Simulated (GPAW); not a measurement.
Consider Te on a Se site in TiSe.

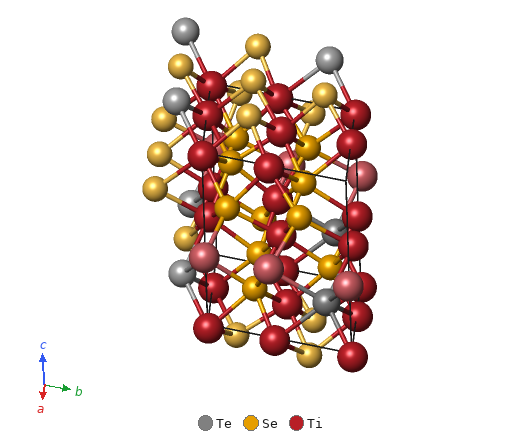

The structure (tellurium grey, selenium orange, titanium red). Some periodic images of atoms are drawn too.

```
Te Se Ti
1.0
     7.11800    0.00000    0.00000
     3.55900   -6.16437    0.00000
    -3.55900    0.00000   -6.22000
Te Se Ti
1 7 8
Direct
  0.95959 0.83228 0.25188
  0.95701 0.33400 0.24768
  0.46094 0.82960 0.25188
  0.45576 0.33392 0.24749
  0.04000 0.66785 0.74838
  0.02389 0.16569 0.71375
  0.53933 0.66786 0.74681
  0.56208 0.16541 0.78982
  0.70765 0.01389 0.50714
  0.74318 0.51460 0.49989
  0.28483 0.01464 0.50684
  0.27338 0.46065 0.50913
  0.03173 0.00794 0.99287
  0.01043 0.46648 0.98962
  0.45331 0.00683 0.99255
  0.48912 0.52162 0.99839
```

Absorber: atom 1, with 1 Ti at 2.78 Å, 1 Ti at 2.79 Å and 4 Ti at 2.83 Å (distorted trigonal prismatic; the defect atom itself). Method: GPAW, PBE, excited-electron core hole (neutral cell), 16-atom cell with 7.1 Å between holes, 3×3×3 k points, dipole transitions, Gaussian full width 9.89 eV.

**Question.** Where do the maxima of the Te K edge fall?

Main maxima up to 22 eV above the zero (height): 9.6 eV (1.19). A K edge sees empty p states on the absorber. 

The Te K spectrum (energy from the lowest empty level; intensity scaled to a mean of 1 over the first 20 eV):

```
E (eV)  isotropic  ε ∥ x  ε ∥ y  ε ∥ z
  -2.0       0.31   0.31   0.30   0.33
  -0.5       0.46   0.46   0.45   0.47
   1.0       0.62   0.63   0.60   0.63
   2.5       0.78   0.79   0.75   0.79
   4.0       0.92   0.94   0.89   0.93
   5.5       1.04   1.06   1.01   1.04
   7.0       1.12   1.14   1.10   1.13
   8.5       1.18   1.18   1.16   1.18
  10.0       1.19   1.18   1.18   1.20
  11.5       1.16   1.14   1.17   1.17
  13.0       1.11   1.09   1.12   1.12
  14.5       1.05   1.03   1.06   1.06
  16.0       0.99   0.98   1.00   0.99
  17.5       0.96   0.96   0.97   0.95
  19.0       0.95   0.96   0.96   0.92
  20.5       0.95   0.98   0.96   0.92
  22.0       0.97   0.99   0.97   0.94
  23.5       0.98   1.00   0.97   0.98
  25.0       0.99   1.00   0.98   1.01
  26.5       1.00   0.99   0.97   1.03
```

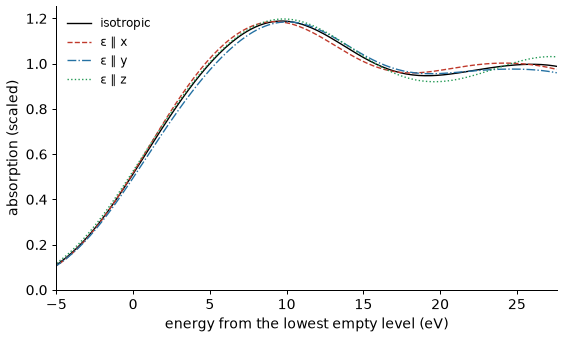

The Te K edge.

The script folds with a Gaussian, whereas the core hole's own line is a Lorentzian, so the onset is too steep and the first peak too high. The cell shows no gap over 0.35 eV; the host's own band filling, the defect's levels or the functional may be the cause. In so small a cell the defects form an ordered array, and no site is far from one.

Run times and hardware (GPAW, PBE, Ti8TeSe7, 16 atoms, k-mesh 3×3×3, cutoff 400 eV), all on 4 MPI ranks of Intel Xeon Platinum 8259CL at 2.50GHz (Skylake/Cascade Lake), shared host:

| run | spectrum's k-mesh | empty bands | core hole | wall time |
| --- | --- | --- | --- | --- |
| SCF | – | – | – | 2.2 min |
| core-level spectrum | 3×3×3 | 169 | XCH | 4.6 min |

[Banner, clock and machine lines of the logs are left out without a mark of their own.]

[Logs are printed without paths, hosts, clocks, repeated set-up lines and the standing remarks that a program may print on its own settings, such as how far it seeks lower states.]

[Hosts, paths, dates, database ids (printed as entryN), source tags and the programs' standing remarks are cut or masked in the printed files.]

[Lists of maxima count a maximum above −3 eV only where it reaches 4 % of the highest in the window and stands out from its surroundings by 2 % of it (1.5 % where it reaches 55 %); shoulders and weaker maxima are passed over, and of the rest the first, up to two pre-edge ones and the few strongest are named.]
